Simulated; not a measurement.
# The crystal structure of CsPbBr₃

CsPbBr₃, cubic, space group Pm3̄m (No. 221); a = 5.781 Å. This is the relaxed structure, by LDA.

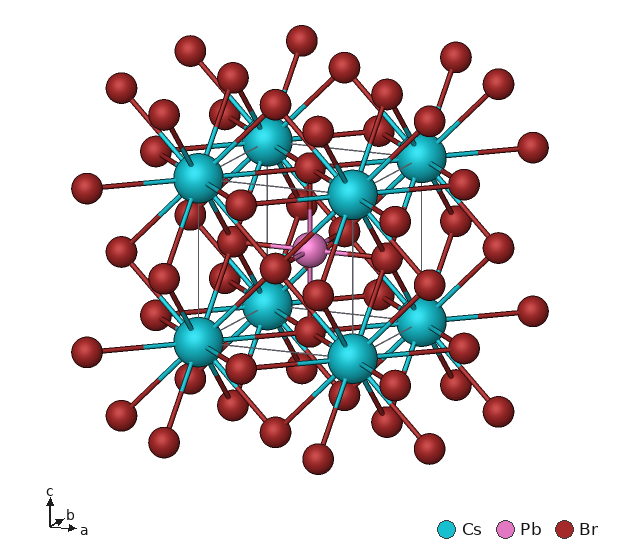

Thin lines mark the conventional cell. Atoms beyond the cell are drawn where they complete the neighbours of those inside.

Around each Cs lie twelve Br, at the corners of a regular cuboctahedron, 4.09 Å away. Around each Pb lie six Br, at the corners of a regular octahedron, 2.89 Å away. The CsBr₁₂ cuboctahedra share faces and corners with one another. The PbBr₆ octahedra share corners with one another. Each Br is bound to four Cs and two Pb. Taken together, the bonds run through the whole crystal in three dimensions.

The conventional cell holds 1 formula unit in 193.2 Å³, which makes a density of 4.98 g/cm³.

Measured cost: 1.6 s on 8 threads of AMD EPYC 9B45 (Zen 5), shared host (cell relaxation, LDA, CsPbBr3, 5 atoms, k-mesh 4×4×4, cutoff 420 eV).
